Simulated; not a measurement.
# C_O (−1) in a 54-atom cell of MgO (Fm-3m), part 2 of 2

Aim: the structure, spin and electronic states of C_O in MgO (Fm-3m) with charge −1. The model is a cell of 54 host atoms with 1 O taken out and 1 C put in.

Plane-wave PAW DFT, r2SCAN; relaxation and single points of a defect supercell at fixed charge in a uniform background.

So far: The starting structure; Geometry, r2SCAN.

### 2. Geometry, r2SCAN (continued)

Level of this step: plane-wave PAW DFT, r2SCAN; relaxation of all atoms of a defect supercell at fixed charge in a uniform background; PAW set soft_1.

Step by step:

```
step  energy less that of the first step (eV)  largest force component (eV/Å)
   1                                   0.0000                          1.4811
   2                                  -0.8822                          0.6314
   3                                  -1.2012                          0.1085
   4                                  -1.2010                          0.1564
   5                                  -1.2088                          0.0314
   6                                  -1.1810                          0.2522
   7                                  -1.2098                          0.0163
   8                                  -1.2101                          0.0071
```

Relaxation steps 4, 6 were tried and not accepted.

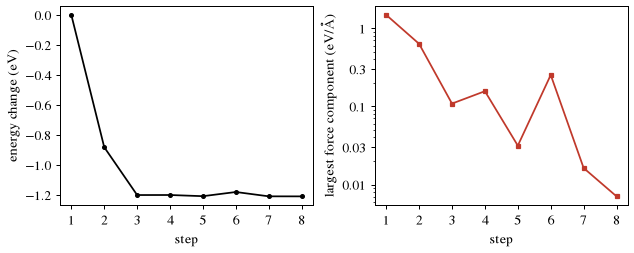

Energy and largest force along the relaxation.

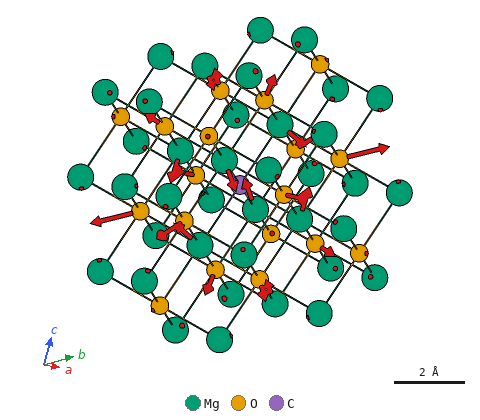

Displacements in the relaxation from the typed sites near the centre, exaggerated, the mean shift taken out; the longest in the cell stands for 0.07 Å.

The atoms that moved most (Å, from the sites as typed, ahead of the random displacement, the mean shift of all atoms taken out):

```
atom      dx      dy      dz  length
 O40  -0.050   0.050   0.000   0.071
 O46   0.001   0.049   0.051   0.071
 O16   0.050  -0.050   0.000   0.070
 O22  -0.049  -0.001  -0.051   0.070
 O10  -0.001  -0.049  -0.051   0.070
 O34   0.049   0.001   0.051   0.070
Mg51   0.033   0.032   0.000   0.046
Mg29  -0.032  -0.032   0.000   0.046
```

The largest force component ends at 0.0071 eV/Å, within the tolerance of 0.02 eV/Å. The energy fell by 1.21 eV, counted from the randomly displaced start.

Neighbours of C28 at the end:

```
atom  distance (Å)
Mg35         2.101
Mg45         2.102
Mg47         2.102
Mg33         2.102
Mg51         2.105
Mg29         2.105
 O44         3.004
 O24         3.005
 O12         3.005
 O32         3.005
 O30         3.016
 O26         3.016
 O34         3.045
 O22         3.046
 O46         3.046
 O10         3.046
```

### 3. Single point on the relaxed structure

Defect states can disperse in a cell of this size, so the energy is taken again at a 2×2×2 shifted mesh, on the relaxed structure. This run also reports how far each state near the gap is spread, and the spin density at the nuclei.

The sampling is now a 2×2×2 shifted mesh.

qm1_M1.point/input.yaml

```yaml
crystal:
  checkpoint: "../qm1_M1.relax.run"
  host: checkpoint
total_charge: -1
basis:
  ecutwfc: 500
  xc_grid: 2
hamiltonian:
  xc: r2scan
  pseudopotentials: { kind: paw, paw: { folder: soft_1 } }
kpoints:
  mp_grid: { grid: [2, 2, 2], shift: [0.5, 0.5, 0.5] }
magnetization:
  spin_polarized: true
  initial_magnetization: 1
  spin_locking: { lock_magnetization: hard }
scf:
  occupations: { method: fermi_dirac, width: 0.01 }
  max_iter: 80
output:
  forces: true
  eigenvalues: true
  charged_corrections:
    epsilon: 3.24
    static_epsilon: 10.37
    defect_position: [0.5, 0.5, 0.5]
  eigenstates: { localisation: true }
  populations: true
  efg: {}
  band_densities: [{ bands: [v1, v1] }, { bands: [c1, c1] }]
  write_density: true
  write_potential: true
  volumetric_format: npy
  elf: true
checkpoint:
  read: "../qm1_M1.relax.run"
  write: "../qm1_M1.point.run"
  compress: false
  write_wavefunctions: false
  write_every: 100000
```

The run is started by

```bash
$ dft run input.yaml --threads 4 --pin off --max-ram 15073MiB --backend cpu --events-out ev --progress --plain --runs-dir out
```

Numbers of over 12 decimals in the logs are rounded to 6 here.

The program printed:

```text
[...]
crystal.checkpoint: the structure is that of <dir>, a `relax` run, at its step 8: its result, under r2scan at a charge of -1 e; 54 atoms read, 0 with a starting moment; crystal.structure_sha256 for this input is
[...]
Crystal: 54 atoms, lattice volume = 502.776 Å³
Basis set: ecut = 500 eV, 12675 PW (Γ), exchange–correlation on 144×144×144 points (8 copies of the dense FFT grid, shifted against one another)
Bands: 270, of which v1, the nominal top of the filled ones, is band 216 counted from 1 (215 counted from 0)
Symmetry: 1 space group operations
[...]
k-points: 4 of 8 (time reversal used)
[...]
Stability of the state it starts from, as read at its close in the collinear treatment: not read, because the mixer in use, unlike msr1, does not test its closes by its own steps (another_mixer); its run was given moments
Starting moments: Σ|m| = 1 μB on 54 of 54 sites; this step starts from the density that it was given
[...]
SCF iter  12: F=-67119.791403 eV  HF=-67119.791403 eV  |F-HF|=4.38e-9  |Δ(HF+E_count)|=   2.90e-8  Δρ=1.31e-6 (↑1.20e-6 ↓1.31e-6)  dr2=1.51e-8  dr2_τ=2.72e-10  dr2_m=6.93e-10  M=1.000 μB ∫|m|=1.166 μB  ethr=9.68e-12  ⟨swp⟩=8.2  Hψ=11681  notcnv=0
SCF 1 converged in 12 iterations: F = -67119.791403 eV  dr2 = 1.51e-8
[...]
this state was not tested for a lower state beside it, because the mixer in use, unlike msr1, does not test its closes by its own steps (another_mixer; see scf.mixing.algorithm and scf.lower_state_search)
SCF converged after 12 iterations
Magnetization: 1.0000 μB (216.0000 up, 215.0000 down)
Absolute magnetization: 1.1586 μB (∫|ρ↑−ρ↓|, with the PAW one-centre terms)
[...]
Per-site moments (μB) at R_I (Å): [(-9.075979431000925e-6, 0.865542), (0.000369986, 0.865623), (-5.409901472553028e-5, 0.845236), [... 51 left out ...]
Free energy (F): -67119.791403 eV
[...]
Internal energy: -67119.791403 eV  (E = F + TS)
E sigma→0 (E₀):  -67119.791403 eV
Fermi energy:    10.996912 (↑ 12.088636, ↓ 10.996912) eV
[...]
--- Forces (eV/Å), atoms counted from 1 ---
  atom   1  Mg     0.00184862    -0.00021396     0.00055818
  atom   2  O      0.00522624     0.00415580    -0.00571605
  [... 21 atoms left out ...]
  atom  24  O     -0.00636784     0.00563294     0.02112516
  [... 3 atoms left out ...]
  atom  28  C     -0.00068340    -0.00121786    -0.00080439
  atom  29  Mg     0.02208632     0.01929980    -0.01135996
  [... 2 atoms left out ...]
  atom  32  O      0.00702683    -0.00610742    -0.02033616
  atom  33  Mg     0.04401830    -0.02792552     0.01503878
  [... 1 atom left out ...]
  atom  35  Mg     0.03480514    -0.04364716    -0.01245420
  [... 8 atoms left out ...]
  atom  44  O     -0.00621158     0.00846134    -0.02022320
  atom  45  Mg    -0.03268281     0.04274913     0.01444820
  [... 1 atom left out ...]
  atom  47  Mg    -0.04249709     0.02409330    -0.01248642
  [... 3 atoms left out ...]
  atom  51  Mg    -0.02074288    -0.01973634     0.01220652
  [... 3 atoms left out ...]
  max |Σ_I F_I| component: 5.55e-2 eV/Å
--- PAW observables at the nuclei: V_zz in 10²¹ V/m², potentials from the cell's mean, atoms counted from 1 ---
  [... 46 lines on atoms farther from the defect left out ...]
  atom  24  O  V_zz =    -0.530277   η = 0.2056   by run symmetry: allowed
            electrostatic potential = -624.332705 V   contact ρ = 2153.560567 e/Å³   contact ρ_s (e/Å³): all electrons +0.172172, valence +0.213607
  [... 6 lines on atoms farther from the defect left out ...]
  atom  28  C  V_zz =    +6.464908   η = 0.0095   by run symmetry: allowed
[...]
atom  29  Mg V_zz =    -1.936057   η = 0.1019   by run symmetry: allowed
[...]
atom  32  O  V_zz =    -0.528629   η = 0.2017   by run symmetry: allowed
[...]
atom  33  Mg V_zz =    -2.152195   η = 0.0970   by run symmetry: allowed
[...]
atom  35  Mg V_zz =    -2.158182   η = 0.0963   by run symmetry: allowed
[...]
atom  44  O  V_zz =    -0.526500   η = 0.2062   by run symmetry: allowed
[...]
atom  45  Mg V_zz =    -2.158585   η = 0.0967   by run symmetry: allowed
[...]
atom  47  Mg V_zz =    -2.157688   η = 0.0964   by run symmetry: allowed
[...]
atom  51  Mg V_zz =    -1.935618   η = 0.1021   by run symmetry: allowed
[...]
--- Charged-cell corrections in eV (Makov–Payne, q = -1.000 e, ε = 3.240 of the electrons, 10.370 with the ions) ---
[...]
E_corr1          = +0.807157  (monopole, q²α_M/2εL)
  F Makov-Payne    = n/a  (the rows are of the electrons' constant alone; dft place-levels tells what screens the charge)
[...]
--- Band table (eV; the first three rows and the last of 8) ---
[...]
[... further k-points left out ...]
--- Löwdin populations: 54 sites ---
  site symbol       q [e]    m [muB]
     0     Mg      8.4386    -0.0000
     1      O      7.4303     0.0004
  [... 21 atoms left out ...]
    23      O      7.4230     0.0222
  [... 3 atoms left out ...]
    27      C      6.0637     0.8667
    28     Mg      8.4587     0.0017
  [... 2 atoms left out ...]
    31      O      7.4230     0.0222
    32     Mg      8.4614    -0.0002
  [... 1 atom left out ...]
    34     Mg      8.4614    -0.0002
  [... 8 atoms left out ...]
    43      O      7.4230     0.0223
    44     Mg      8.4614    -0.0002
  [... 1 atom left out ...]
    46     Mg      8.4614    -0.0002
  [... 3 atoms left out ...]
    50     Mg      8.4587     0.0017
  [... 3 atoms left out ...]
  spilling = 0.008817 (of n_electrons = 431.000000)
--- Band densities, each state counted as filled ---
  window                                       electrons  max residual (eV)  cut levels
  bands: [v1, v1]                    1.000000 + 1.000000             7.1e-5           0
  bands: [c1, c1]                    1.000000 + 1.000000             3.0e-4           0
```

Elapsed: 3.3 min, on 4 threads of Arm Neoverse V1, shared host; peak memory 3.9 GiB.

Under r2SCAN at a 2×2×2 shifted mesh the largest force component on this structure is 0.06 eV/Å.

States next to the filling edge at the first k-point, on the run's own zero (eigenstates.tsv). The participation number counts the atoms that a state is spread over, of 54; bands count from 0.

```csv
spin,band,energy (eV),occupation,participation,largest share on,share
down,209,7.278,1.00,23.1,O26,0.07
down,210,7.285,1.00,23.2,O54,0.07
down,211,7.520,1.00,28.3,O8,0.04
down,212,7.526,1.00,28.2,O52,0.05
down,213,10.336,1.00,2.9,C28,0.57
down,214,10.493,1.00,2.9,C28,0.57
down,215,11.745,0.00,3.0,C28,0.56
down,216,13.952,0.00,52.4,O14,0.02
down,217,15.833,0.00,52.4,O6,0.02
down,218,16.437,0.00,50.6,O2,0.03
down,219,16.484,0.00,49.7,O18,0.03
up,210,7.278,1.00,23.5,O54,0.07
up,211,7.497,1.00,27.8,O52,0.04
up,212,7.519,1.00,27.9,O52,0.05
up,213,9.285,1.00,3.0,C28,0.56
up,214,10.091,1.00,2.8,C28,0.58
up,215,10.242,1.00,2.9,C28,0.58
up,216,13.935,0.00,52.5,O14,0.02
up,217,15.820,0.00,52.4,O6,0.02
up,218,16.429,0.00,50.6,O2,0.03
up,219,16.474,0.00,49.9,O18,0.03
up,220,16.478,0.00,49.9,O6,0.04
```

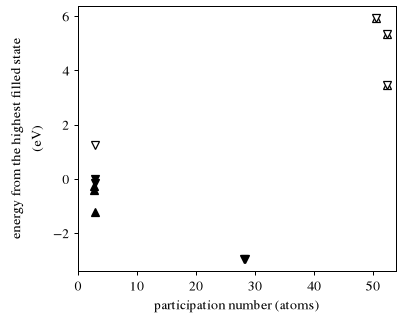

States next to the filling edge at the first k-point: energy against spread. Filled marks are occupied, open marks empty; triangles up and down are the spins.

Under r2SCAN at the first k-point of a 2×2×2 shifted mesh, the highest filled state is spin down, spread over 3 of 54 atoms, and the lowest empty one, 1.25 eV above it, is spin down, spread over 3 of 54 atoms.

Valence electrons by atom (Löwdin), nearest atoms first, with the excess over far atoms of the same element, which can also hold differences between inequivalent host sites (the log counts sites from 0):

```
atom  distance from the centre (Å)  electrons  excess
 C28                          0.01      6.064       -
Mg45                          2.09      8.461   0.023
Mg47                          2.10      8.461   0.023
Mg29                          2.10      8.459   0.021
Mg33                          2.11      8.461   0.023
Mg51                          2.11      8.459   0.021
Mg35                          2.11      8.461   0.023
 O44                          3.00      7.423  -0.006
```

The largest moments in the atoms' spheres: C28 0.49, O44 0.02, O12 0.02, O24 0.02, O32 0.02, O30 0.02 μB.

Contact couplings A = (2/3) μ0 ge μB gN μN ρs / (2S h), for each element's most abundant magnetic isotope:

| atom | isotope | distance from the centre (Å) | contact spin density (e/Å³) | A (MHz) |
| --- | --- | --- | --- | --- |
| C28 | 13C | 0.01 | 0.212 | 35.4 |
| O44 | 17O | 3.00 | 0.172 | -15.5 |
| O12 | 17O | 3.01 | 0.172 | -15.5 |
| O24 | 17O | 3.00 | 0.172 | -15.5 |
| O32 | 17O | 3.01 | 0.172 | -15.5 |
| O30 | 17O | 3.02 | 0.141 | -12.6 |
| O26 | 17O | 3.01 | 0.140 | -12.6 |
| Mg51 | 25Mg | 2.11 | 0.262 | -10.6 |
| Mg29 | 25Mg | 2.10 | 0.262 | -10.6 |
| Mg45 | 25Mg | 2.09 | 0.165 | -6.7 |

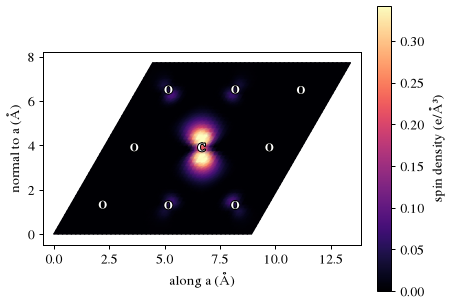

Spin density in the ac plane at fractional y = 0.500, through the centre, with atoms of O and C within 0.45 Å of it.

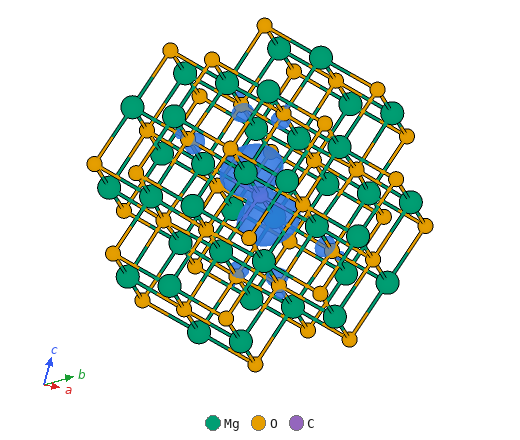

Surface of spin density = 0.035 e/Å³, which holds about 70 % of the integral of its size. Atoms within 5.5 Å of the centre are drawn.

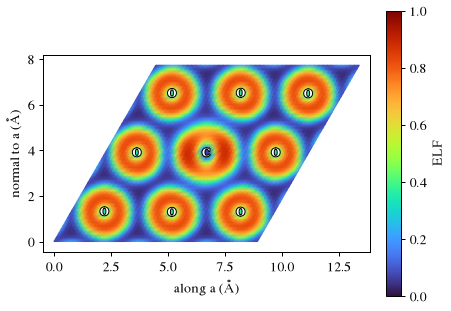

ELF in the ac plane at fractional y = 0.500, through the centre, with atoms of O and C within 0.45 Å of it. It is the smooth field of the valence electrons, not physical close to the nuclei.

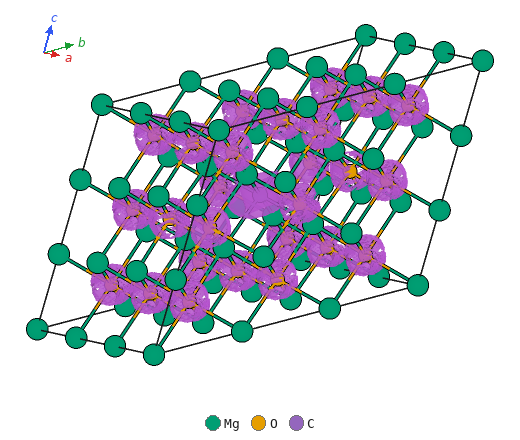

Surface of ELF = 0.82. Bonds to atoms that aren't drawn are left out.

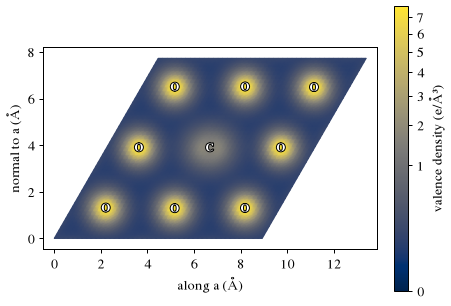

Valence density in the ac plane at fractional y = 0.500, through the centre, with atoms of O and C within 0.45 Å of it. It is the smooth field of the valence electrons, not physical close to the nuclei. The colour scale is stretched toward low values.

From the caveats of place-levels on the r2SCAN run of this state at a 2×2×2 shifted mesh, each cut to its opening words:

- charge −1 (1 μB): its alignment with the host at atomic sites is doubtful: the cell is too small to show whether the defect's potential has decayed: take a larger one
- charge −1 (1 μB): flagged: stability check not made

### 4. Summary of results

| Quantity | Value |
| --- | --- |
| charge | −1 |
| total moment | 1.00 μB, locked in the input |
| energy gained in the first finished relaxation of this state as set up | 1.21 eV, from the randomly displaced start |
| largest displacement from the ideal sites | 0.07 Å |
| neighbours of C28 | Mg 2.10, Mg 2.10, Mg 2.10, Mg 2.10, Mg 2.10, Mg 2.10 Å |
| correction by place-levels, image charge and alignment (r2SCAN) | 0.25 eV |
| move of C28 off its site | 0.00 Å |
| highest filled state at the first k-point | spin down, spread over 3 of 54 atoms |
| lowest empty state at the first k-point | 1.25 eV above it, spin down, spread over 3 of 54 atoms |
| largest moment in an atom's sphere | 0.49 μB on C28 |
| largest contact hyperfine coupling | 35 MHz (13C, C28) |

**Reading.** At charge −1 the cell relaxes by 1.21 eV from its start (a figure that depends in part on that start) in its first finished relaxation; after the last one (r2SCAN) atoms stand up to 0.07 Å from the ideal sites; at the first k-point the highest filled state is spread over 3 of 54 atoms and the lowest empty one lies 1.25 eV above it. place-levels (r2SCAN) holds charge −1 at 1 μB, and puts (0/−1) at 3.06 eV and (−1/−2) at 4.34 eV above the valence top, with a gap of 5.68 eV. The energy fell by 1.210 eV from the randomly displaced start; against the sites as typed, O40 ends farthest off, by 0.07 Å, once the mean shift is taken out. Against a neutral run at the same places, place-levels reads the difference in charge as narrow (1.03 Å where it is widest against the cell, wide from 1.26 Å); the carrier so read can be that of either run. What this leaves open: the images are only 8.9 Å apart; r2SCAN makes the gap too small and tends to spread out bound carriers.

[Logs are printed without paths, hosts, clocks, repeated set-up lines and the standing remarks that a program may print on its own settings, such as how far it seeks lower states.]

[Hosts, paths, dates, database ids (printed as entryN), source tags and the programs' standing remarks are cut or masked in the printed files.]

[A defect's name tells the site on which it was built; relaxed atoms can leave that site.]

[For some hosts the program warned that the k-mesh of the response run may be too coarse for force constants and the static dielectric constant; such warnings are not shown here.]
